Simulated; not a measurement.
```xyz
40
Lattice="11.9695 0.0000 0.0000 0.0000 11.9695 0.0000 0.0000 0.0000 11.9695" Properties=species:S:1:pos:R:3 pbc="T T T"
Cs    8.9771    2.9924    2.9924
Cs    2.9924    8.9771    2.9924
Cs    2.9924    2.9924    8.9771
Cs    8.9771    8.9771    8.9771
Cs    2.9924    2.9924    2.9924
Cs    8.9771    8.9771    2.9924
Cs    8.9771    2.9924    8.9771
Cs    2.9924    8.9771    8.9771
Tl    5.9847    0.0000    0.0000
Tl    0.0000    5.9847    0.0000
Tl    0.0000    0.0000    5.9847
Tl    5.9847    5.9847    5.9847
Sb    0.0000    0.0000    0.0000
Sb    5.9847    5.9847    0.0000
Sb    5.9847    0.0000    5.9847
Sb    0.0000    5.9847    5.9847
Br    2.8191    0.0000    0.0000
Br    8.8038    5.9847    0.0000
Br    8.8038    0.0000    5.9847
Br    2.8191    5.9847    5.9847
Br    0.0000    0.0000    2.8191
Br    5.9847    5.9847    2.8191
Br    5.9847    0.0000    8.8038
Br    0.0000    5.9847    8.8038
Br    9.1504    0.0000    0.0000
Br    3.1657    5.9847    0.0000
Br    3.1657    0.0000    5.9847
Br    9.1504    5.9847    5.9847
Br    0.0000    2.8191    0.0000
Br    5.9847    8.8038    0.0000
Br    5.9847    2.8191    5.9847
Br    0.0000    8.8038    5.9847
Br    5.9847    3.1657    0.0000
Br    0.0000    9.1504    0.0000
Br    0.0000    3.1657    5.9847
Br    5.9847    9.1504    5.9847
Br    5.9847    0.0000    3.1657
Br    0.0000    5.9847    3.1657
Br    0.0000    0.0000    9.1504
Br    5.9847    5.9847    9.1504
```

Space group Fm-3m. The cell comes from a database of computed structures, not from a measurement.

Method: DFT PBEsol, scalar-relativistic, plane waves, PAW.

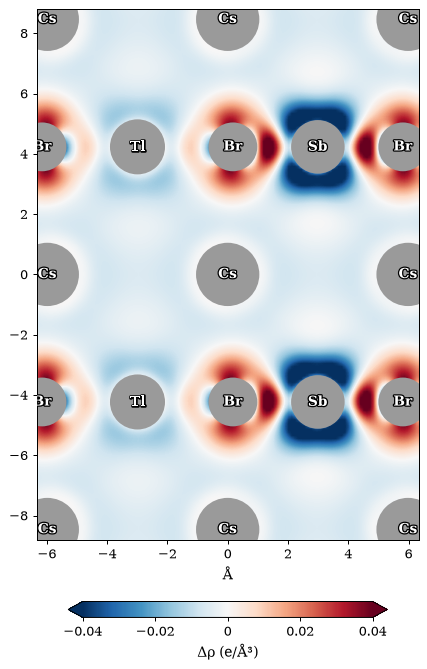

Cs2TlSbBr6. Bonding charge density, ρ(crystal) − Σ ρ(neutral atoms): a map on the (011) plane of the conventional cell, with grey discs over the atomic cores. Cores are masked to 1.0 Å (Cs), 0.9 Å (Tl), 0.9 Å (Sb) and 0.8 Å (Br).

Core electrons are frozen (PAW), so the fields are smoothed inside the atomic spheres.

### Read the map: where is density gained and where lost?

Br–Sb (2.82 Å): Δρ is +0.04 e/Å³ at the midpoint. Br–Tl (3.17 Å): Δρ is +0.007 e/Å³ at the midpoint, so little or no bond charge builds up halfway. Over the whole cell, outside the masked cores, the largest gain, 0.05 e/Å³, lies 1.3 Å from a bromine nucleus and 1.6 Å from an antimony one, and the largest loss, 0.05 e/Å³, lies 1.1 Å from an antimony nucleus. In all about 0.16 e an atom is rearranged against the free atoms. Bader charges: Cs +0.89, Tl +0.63, Sb +1.30 and Br −0.62 e.

### Metal or insulator at this level?

It is gapped, with a Kohn–Sham gap of 1.2 eV on the k-point mesh.

Run time: 32 s on 2 threads of Arm Neoverse V2, with other jobs on the host, peak memory 0.92 GiB.
